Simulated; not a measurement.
**Geometry relaxation, with input and output: V$_{2}$O$_{5}$ (part 1 of 3)**

- system: V$_{2}$O$_{5}$ (C2/c, 14 atoms in the cell)
- method: DFT, PBE, plane-wave PAW, default files, scalar-relativistic, no spin polarisation

The structure derives from a Materials Project entry. It belongs to a series of runs on one base structure; here: ions relaxed at fixed cell.

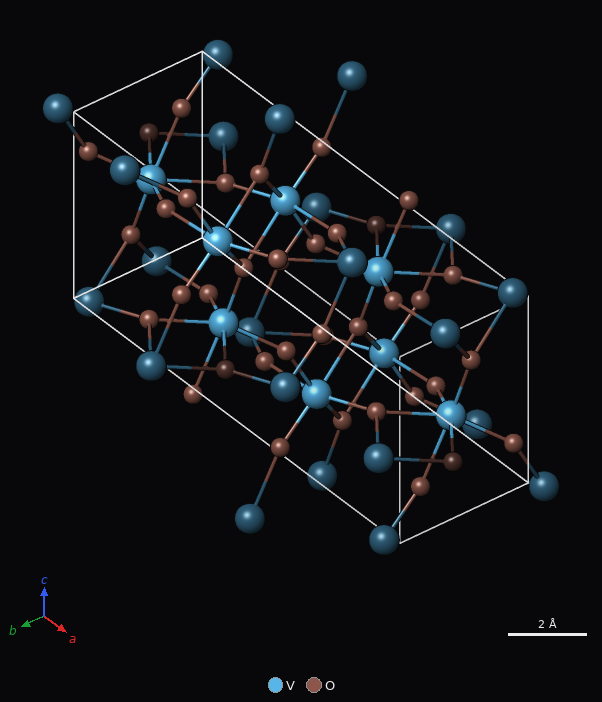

*The starting structure (ball-and-stick view of the cell 2 times as large as that of the calculation, set on its symmetry axes, seen at an oblique angle; neighbours outside the cell are drawn fainter).*

**Input file**
```yaml
crystal:
  lattice:
    - [6.025601, -2.362139, 0.0]
    - [6.025601, 2.362139, 0.0]
    - [-1.272127, 0.0, 5.240246]
  atoms:
    - { symbol: V, position: [0.616858, 0.097388, 0.252663] }
    - { symbol: V, position: [0.097388, 0.616858, 0.752663] }
    - { symbol: V, position: [0.383142, 0.902612, 0.747337] }
    - { symbol: V, position: [0.902612, 0.383142, 0.247337] }
    - { symbol: O, position: [0.329868, 0.450213, 0.017553] }
    - { symbol: O, position: [0.549787, 0.670132, 0.482447] }
    - { symbol: O, position: [0.450213, 0.329868, 0.517553] }
    - { symbol: O, position: [0.670132, 0.549787, 0.982447] }
    - { symbol: O, position: [0.133255, 0.273623, 0.631583] }
    - { symbol: O, position: [0.273623, 0.133255, 0.131583] }
    - { symbol: O, position: [0.866745, 0.726377, 0.368417] }
    - { symbol: O, position: [0.726377, 0.866745, 0.868417] }
    - { symbol: O, position: [0.885229, 0.114771, 0.25] }
    - { symbol: O, position: [0.114771, 0.885229, 0.75] }
kpoints:
  mp_grid: { grid: [6, 6, 5] }
scf:
  occupations: { method: fermi_dirac, width: 0.01 }
hamiltonian:
  xc: pbe
  pseudopotentials: { kind: paw }
output:
  forces: true
  stress: true
  populations: true
  efg:
    quadrupole_moments_barn: { V: -0.052, O: -0.02558 }
    contact_densities: true
  write_density: true
  write_potential: true
  elf: true
  volumetric_format: npy
relax:
  f_tol: 0.02
  max_steps: 60
```

Hardware: 4 threads of AMD EPYC (Zen 5), 128 GiB of memory available, shared host.

Run as:
```bash
dft run input.yaml --threads 4 --pin off --max-ram 8192MiB --backend cpu --events-out ev --progress --plain --runs-dir out
```

**Output**
```
Warning: output.stress: scf.convergence.dr2_threshold = 1e-7 eV (the SCF's general default) is looser than the 1.4e-9 eV advised for a printed stress (1e-10 eV for each atom of the cell: 14). What an SCF threshold leaves in a stress goes as its square root, and in the free energy as the threshold itself, and one threshold admits the most on a small cell: of the crystals measured, under no hybrid functional and no lock of the moments, on runs that ended without the residual-converged pass, on stresses that held no estimate of that error, the worst erred by over 100 MPa in a component at 1e-7 eV an atom and by under 5 at 1e-10. Every solve of this run answers to scf.convergence.dr2_threshold, and the tensor of one is reported: a single SCF on the reported geometry and on this run's grids (its basis.xc_grid and basis.ecutrho_ratio typed), with scf.convergence.dr2_threshold at 1.4e-9 eV or tighter, prints it and tightens no other solve. Else set scf.convergence.dr2_threshold to 1.4e-9 eV or tighter. The threshold is an SCF's pass mark: one that does not reach it within its budget of iterations ends unconverged, or closes short of it on a stop that the run arms, and scf.convergence.dr2_threshold's page says what that costs each kind of run
Engine: dft, x86_64-unknown-linux-gnu
Pseudopotentials: kind: paw
Pseudopotential: V, paw, valence charge 13, recommended cutoff 420 eV (normal), V.paw
Pseudopotential: O, paw, valence charge 6, recommended cutoff 420 eV (normal), O.paw
Functional definition: PBE
  parameter kappa = 0.804
  parameter beta = 0.06672455060314922
  exchange = pbe_x(kappa = kappa, mu = beta*pi^2/3)
  correlation = pbe_c(beta = beta)
Crystal: 14 atoms, lattice volume = 149.172 Å³
Basis set: ecut = 420 eV, 2893 PW (Γ), exchange–correlation on 90×90×80 points (8 copies of the dense FFT grid, shifted against one another)
Bands: 70, of which v1, the nominal top of the filled ones, is band 56 counted from 1 (55 counted from 0)
Symmetry: 4 space group operations
Space group: C2/c (ITA 15), of the structure as read, at distance tolerance 5.3e-5 Å
k-points: 55 of 180
Non-local potential: V, projectors of the file, l = 0: 3, l = 1: 2, l = 2: 3, l = 3: 1
Non-local potential: O, projectors of the file, l = 0: 2, l = 1: 2, l = 2: 1
PAW form: soft (Blöchl's): semilocal exchange-correlation on the pseudo side does not see the compensation charge
PAW one-centre angular grid: V, 590 points (default); XC on 64 Gauss nodes
PAW one-centre angular grid: O, 110 points (default); XC on 64 Gauss nodes
Initial density: superposition of atomic densities (neutral atoms: chi_scale 0, normalization atom), corrected by the library's trained network
Initial wavefunctions: pseudopotential atomic-orbital guess
Functional: x = pbe(κ = 0.804, μ = 0.2195149727645171), c = pbe(β = 0.06672455060314922)
SCF iter   1: F=—  HF=-17330.198225 eV  |F-HF|=—  |Δ(HF+E_count)|=         —  Δρ=5.84e-3  dr2=3.67e-2  ethr=1.77e-3  ⟨swp⟩=4.9  Hψ=12298  notcnv=0  defer=98
preconditioner: auto → Resta (q_TF=auto, 2.601 Å⁻¹)  ε∞=10.1  [insulator: Δε(μ)=1.255 eV  Ē_g=8.990 eV  σ=0.010 eV  W_gap=1.00  n_scr=40 (ndim 8)  ℏωp=27.2 eV  f_vac=0.047  D(μ)=0.00/eV (n_scr^D=0)  ε∞_Penn≈10.1]
SCF iter   2: F=—  HF=-17330.202649 eV  |F-HF|=—  |Δ(HF+E_count)|=   4.42e-3  Δρ=5.71e-3  dr2=4.12e-2  ethr=3.28e-5  ⟨swp⟩=2.1  Hψ=6925  notcnv=0  defer=450
SCF iter   3: F=—  HF=-17330.199489 eV  |F-HF|=—  |Δ(HF+E_count)|=   3.16e-3  Δρ=2.67e-3  dr2=8.63e-3  ethr=3.28e-5  ⟨swp⟩=2.0  Hψ=5371  notcnv=0  defer=450
SCF iter   4: F=—  HF=-17330.199364 eV  |F-HF|=—  |Δ(HF+E_count)|=   1.25e-4  Δρ=1.16e-3  dr2=2.44e-3  ethr=7.70e-6  ⟨swp⟩=2.0  Hψ=5248  notcnv=0  defer=450
SCF iter   5: F=—  HF=-17330.199199 eV  |F-HF|=—  |Δ(HF+E_count)|=   1.64e-4  Δρ=2.70e-4  dr2=1.62e-4  ethr=2.18e-6  ⟨swp⟩=2.0  Hψ=4698  notcnv=0  defer=450
SCF iter   6: F=—  HF=-17330.199219 eV  |F-HF|=—  |Δ(HF+E_count)|=   1.98e-5  Δρ=1.28e-4  dr2=2.62e-5  ethr=1.45e-7  ⟨swp⟩=2.0  Hψ=5050  notcnv=0  defer=450
SCF iter   7: F=-17330.199214 eV  HF=-17330.199218 eV  |F-HF|=3.52e-6  |Δ(HF+E_count)|=   1.12e-6  Δρ=6.81e-5  dr2=6.40e-6  ethr=8.93e-9  ⟨swp⟩=8.7  Hψ=27519  notcnv=0
SCF 1 converged in 7 iterations: F = -17330.199214 eV  dr2 = 6.40e-6
  greatest PAW one-centre occupation: 1.000 electrons in one spin orbital (limit 2), on the V atom at site 3 (counted from 0), in its partial waves of l = 0
relax step   1: F+E_penalty+E_count = -17330.19921449 eV  Δ(F+E_penalty+E_count) = +0.000e0 eV  max|allowed force component| = 1.106e0 eV/Å  Δτ_max = 0.0000 Å  (7 SCF iters, dr2 threshold 1.00e-5 eV, accepted)
Initial density: handed on by an earlier stage of this run
Initial wavefunctions: those handed on with the density
iter 1 solved again at ethr=1.15e-5 eV; its pass at ethr=3.10e-3 eV (dr2=1.28e-2 eV) is discarded
SCF iter   1: F=—  HF=-17330.292802 eV  |F-HF|=—  |Δ(HF+E_count)|=         —  Δρ=3.17e-3  dr2=1.30e-2  ethr=1.15e-5  ⟨swp⟩=1.2  Hψ=9965  notcnv=0  defer=445
preconditioner: auto → Resta (q_TF=auto, 2.601 Å⁻¹)  ε∞=10.0  [insulator: Δε(μ)=1.207 eV  Ē_g=9.042 eV  σ=0.010 eV  W_gap=1.00  n_scr=40 (ndim 8)  ℏωp=27.2 eV  f_vac=0.051  D(μ)=0.00/eV (n_scr^D=0)  ε∞_Penn≈10.0]
SCF iter   2: F=—  HF=-17330.291383 eV  |F-HF|=—  |Δ(HF+E_count)|=   1.42e-3  Δρ=2.00e-3  dr2=4.26e-3  ethr=1.15e-5  ⟨swp⟩=2.1  Hψ=5561  notcnv=0  defer=445
SCF iter   3: F=—  HF=-17330.290993 eV  |F-HF|=—  |Δ(HF+E_count)|=   3.90e-4  Δρ=1.22e-3  dr2=2.27e-3  ethr=3.80e-6  ⟨swp⟩=2.0  Hψ=5380  notcnv=0  defer=445
SCF iter   4: F=—  HF=-17330.290942 eV  |F-HF|=—  |Δ(HF+E_count)|=   5.10e-5  Δρ=1.02e-3  dr2=1.50e-3  ethr=2.03e-6  ⟨swp⟩=2.0  Hψ=5380  notcnv=0  defer=445
SCF iter   5: F=—  HF=-17330.290752 eV  |F-HF|=—  |Δ(HF+E_count)|=   1.90e-4  Δρ=2.56e-4  dr2=8.85e-5  ethr=1.34e-6  ⟨swp⟩=2.0  Hψ=4777  notcnv=0  defer=445
SCF iter   6: F=-17330.290748 eV  HF=-17330.290749 eV  |F-HF|=1.33e-6  |Δ(HF+E_count)|=   2.61e-6  Δρ=6.96e-5  dr2=7.63e-6  ethr=6.83e-8  ⟨swp⟩=9.0  Hψ=29599  notcnv=0
SCF 2 converged in 6 iterations: F = -17330.290748 eV  dr2 = 7.63e-6
relax step   2: F+E_penalty+E_count = -17330.29074801 eV  Δ(F+E_penalty+E_count) = -9.153e-2 eV  max|allowed force component| = 7.891e-1 eV/Å  Δτ_max = 0.0234 Å  (6 SCF iters, dr2 threshold 7.65e-5 eV, accepted)
SCF iter   1: F=—  HF=-17330.360444 eV  |F-HF|=—  |Δ(HF+E_count)|=         —  Δρ=5.11e-3  dr2=3.71e-2  ethr=9.14e-5  ⟨swp⟩=4.0  Hψ=8994  notcnv=0  defer=453
preconditioner: auto → Resta (q_TF=auto, 2.601 Å⁻¹)  ε∞=9.8  [insulator: Δε(μ)=1.268 eV  Ē_g=9.158 eV  σ=0.010 eV  W_gap=1.00  n_scr=40 (ndim 8)  ℏωp=27.2 eV  f_vac=0.052  D(μ)=0.00/eV (n_scr^D=0)  ε∞_Penn≈9.8]
SCF iter   2: F=—  HF=-17330.354667 eV  |F-HF|=—  |Δ(HF+E_count)|=   5.78e-3  Δρ=3.28e-3  dr2=1.35e-2  ethr=3.31e-5  ⟨swp⟩=2.9  Hψ=6688  notcnv=0  defer=453
SCF iter   3: F=—  HF=-17330.353173 eV  |F-HF|=—  |Δ(HF+E_count)|=   1.49e-3  Δρ=2.38e-3  dr2=9.28e-3  ethr=1.20e-5  ⟨swp⟩=2.1  Hψ=5370  notcnv=0  defer=453
SCF iter   4: F=—  HF=-17330.351998 eV  |F-HF|=—  |Δ(HF+E_count)|=   1.17e-3  Δρ=9.65e-4  dr2=1.53e-3  ethr=8.29e-6  ⟨swp⟩=2.0  Hψ=5364  notcnv=0  defer=453
SCF iter   5: F=—  HF=-17330.351767 eV  |F-HF|=—  |Δ(HF+E_count)|=   2.30e-4  Δρ=3.09e-4  dr2=1.07e-4  ethr=1.37e-6  ⟨swp⟩=2.0  Hψ=5282  notcnv=0  defer=453
SCF iter   6: F=-17330.351769 eV  HF=-17330.351767 eV  |F-HF|=1.71e-6  |Δ(HF+E_count)|=   1.77e-7  Δρ=8.24e-5  dr2=9.89e-6  ethr=3.47e-8  ⟨swp⟩=6.5  Hψ=26088  notcnv=0
SCF 3 converged in 6 iterations: F = -17330.351769 eV  dr2 = 9.89e-6
relax step   3: F+E_penalty+E_count = -17330.35176869 eV  Δ(F+E_penalty+E_count) = -6.102e-2 eV  max|allowed force component| = 2.169e-1 eV/Å  Δτ_max = 0.0240 Å  (6 SCF iters, dr2 threshold 3.89e-5 eV, accepted)
SCF iter   1: F=—  HF=-17330.361030 eV  |F-HF|=—  |Δ(HF+E_count)|=         —  Δρ=1.97e-3  dr2=5.21e-3  ethr=6.74e-5  ⟨swp⟩=2.0  Hψ=7407  notcnv=0  defer=461
preconditioner: auto → Resta (q_TF=auto, 2.601 Å⁻¹)  ε∞=9.8  [insulator: Δε(μ)=1.342 eV  Ē_g=9.191 eV  σ=0.010 eV  W_gap=1.00  n_scr=40 (ndim 8)  ℏωp=27.2 eV  f_vac=0.052  D(μ)=0.00/eV (n_scr^D=0)  ε∞_Penn≈9.8]
SCF iter   2: F=—  HF=-17330.360132 eV  |F-HF|=—  |Δ(HF+E_count)|=   8.98e-4  Δρ=1.25e-3  dr2=2.12e-3  ethr=4.65e-6  ⟨swp⟩=2.0  Hψ=4764  notcnv=0  defer=461
SCF iter   3: F=—  HF=-17330.359894 eV  |F-HF|=—  |Δ(HF+E_count)|=   2.38e-4  Δρ=1.20e-3  dr2=2.20e-3  ethr=1.89e-6  ⟨swp⟩=2.0  Hψ=5383  notcnv=0  defer=461
SCF iter   4: F=—  HF=-17330.359606 eV  |F-HF|=—  |Δ(HF+E_count)|=   2.88e-4  Δρ=3.76e-4  dr2=2.95e-4  ethr=1.89e-6  ⟨swp⟩=2.0  Hψ=5348  notcnv=0  defer=461
SCF iter   5: F=—  HF=-17330.359568 eV  |F-HF|=—  |Δ(HF+E_count)|=   3.76e-5  Δρ=1.12e-4  dr2=1.89e-5  ethr=2.63e-7  ⟨swp⟩=2.0  Hψ=4926  notcnv=0  defer=461
SCF iter   6: F=-17330.359565 eV  HF=-17330.359566 eV  |F-HF|=3.42e-7  |Δ(HF+E_count)|=   2.57e-6  Δρ=2.59e-5  dr2=1.72e-6  ethr=3.18e-9  ⟨swp⟩=6.4  Hψ=23989  notcnv=0
SCF 4 converged in 6 iterations: F = -17330.359565 eV  dr2 = 1.72e-6
relax step   4: F+E_penalty+E_count = -17330.35956523 eV  Δ(F+E_penalty+E_count) = -7.797e-3 eV  max|allowed force component| = 7.788e-2 eV/Å  Δτ_max = 0.0115 Å  (6 SCF iters, dr2 threshold 3.56e-6 eV, accepted)
SCF iter   1: F=—  HF=-17330.361739 eV  |F-HF|=—  |Δ(HF+E_count)|=         —  Δρ=1.35e-3  dr2=2.71e-3  ethr=3.93e-5  ⟨swp⟩=2.0  Hψ=7405  notcnv=0  defer=461
preconditioner: auto → Resta (q_TF=auto, 2.601 Å⁻¹)  ε∞=9.7  [insulator: Δε(μ)=1.372 eV  Ē_g=9.195 eV  σ=0.010 eV  W_gap=1.00  n_scr=40 (ndim 8)  ℏωp=27.2 eV  f_vac=0.051  D(μ)=0.00/eV (n_scr^D=0)  ε∞_Penn≈9.7]
SCF iter   2: F=—  HF=-17330.361311 eV  |F-HF|=—  |Δ(HF+E_count)|=   4.28e-4  Δρ=7.53e-4  dr2=6.23e-4  ethr=2.42e-6  ⟨swp⟩=1.5  Hψ=4500  notcnv=0  defer=461
SCF iter   3: F=—  HF=-17330.361190 eV  |F-HF|=—  |Δ(HF+E_count)|=   1.21e-4  Δρ=3.79e-4  dr2=2.82e-4  ethr=5.56e-7  ⟨swp⟩=2.0  Hψ=5039  notcnv=0  defer=461
SCF iter   4: F=—  HF=-17330.361078 eV  |F-HF|=—  |Δ(HF+E_count)|=   1.13e-4  Δρ=7.17e-5  dr2=8.66e-6  ethr=2.52e-7  ⟨swp⟩=2.0  Hψ=5039  notcnv=0  defer=461
SCF iter   5: F=—  HF=-17330.361077 eV  |F-HF|=—  |Δ(HF+E_count)|=   4.58e-7  Δρ=5.13e-5  dr2=4.16e-6  ethr=7.73e-9  ⟨swp⟩=2.0  Hψ=4997  notcnv=0  defer=461
SCF iter   6: F=—  HF=-17330.361077 eV  |F-HF|=—  |Δ(HF+E_count)|=   2.03e-7  Δρ=5.45e-5  dr2=4.97e-6  ethr=3.72e-9  ⟨swp⟩=2.0  Hψ=5045  notcnv=0  defer=461
SCF iter   7: F=-17330.361077 eV  HF=-17330.361077 eV  |F-HF|=2.58e-7  |Δ(HF+E_count)|=   3.69e-7  Δρ=1.61e-5  dr2=4.49e-7  ethr=4.09e-10  ⟨swp⟩=6.1  Hψ=22291  notcnv=0
SCF 5 converged in 7 iterations: F = -17330.361077 eV  dr2 = 4.49e-7
relax step   5: F+E_penalty+E_count = -17330.36107671 eV  Δ(F+E_penalty+E_count) = -1.511e-3 eV  max|allowed force component| = 1.995e-2 eV/Å  Δτ_max = 0.0077 Å  (7 SCF iters, dr2 threshold 4.58e-7 eV, accepted)
iter 1 solved again at ethr=4.01e-10 eV; its pass at ethr=3.10e-3 eV (dr2=4.49e-7 eV) is discarded
SCF iter   1: F=—  HF=-17330.361066 eV  |F-HF|=—  |Δ(HF+E_count)|=         —  Δρ=1.61e-5  dr2=4.48e-7  ethr=4.01e-10  ⟨swp⟩=1.0  Hψ=9350  notcnv=0  defer=461
preconditioner: auto → Resta (q_TF=auto, 2.601 Å⁻¹)  ε∞=9.7  [insulator: Δε(μ)=1.375 eV  Ē_g=9.195 eV  σ=0.010 eV  W_gap=1.00  n_scr=40 (ndim 8)  ℏωp=27.2 eV  f_vac=0.051  D(μ)=0.00/eV (n_scr^D=0)  ε∞_Penn≈9.7]
SCF iter   2: F=—  HF=-17330.361077 eV  |F-HF|=—  |Δ(HF+E_count)|=   1.09e-5  Δρ=1.85e-5  dr2=5.42e-7  ethr=4.00e-10  ⟨swp⟩=2.0  Hψ=5143  notcnv=0  defer=461
SCF iter   3: F=-17330.361077 eV  HF=-17330.361077 eV  |F-HF|=1.12e-8  |Δ(HF+E_count)|=   4.02e-8  Δρ=5.28e-6  dr2=6.61e-8  ethr=8.93e-11  ⟨swp⟩=5.6  Hψ=20853  notcnv=0
SCF 6 converged in 3 iterations: F = -17330.361077 eV  dr2 = 6.61e-8
relax step   6: F+E_penalty+E_count = -17330.36107699 eV  Δ(F+E_penalty+E_count) = -2.870e-7 eV  max|allowed force component| = 1.991e-2 eV/Å  Δτ_max = 0.0000 Å  (3 SCF iters, accepted)
```

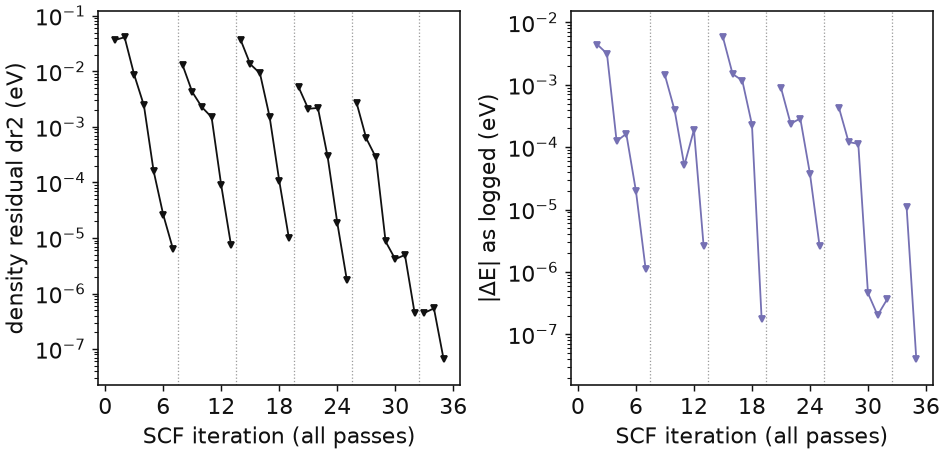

*Convergence of the self-consistent field: density residual dr2 and size of the energy change against the SCF iteration. The dotted lines part the SCF passes of the relaxation: geometry steps, rejected trials and re-solves on a re-selected basis.*

The 6 passes take 3 to 7 iterations each, 35 in all.

Run time: the run behind this (14 atoms in its input) took 18 s (wall time) on 4 threads of AMD EPYC 9R45 (Zen 5). The machine was shared, so the time is rough. The program was a development build.
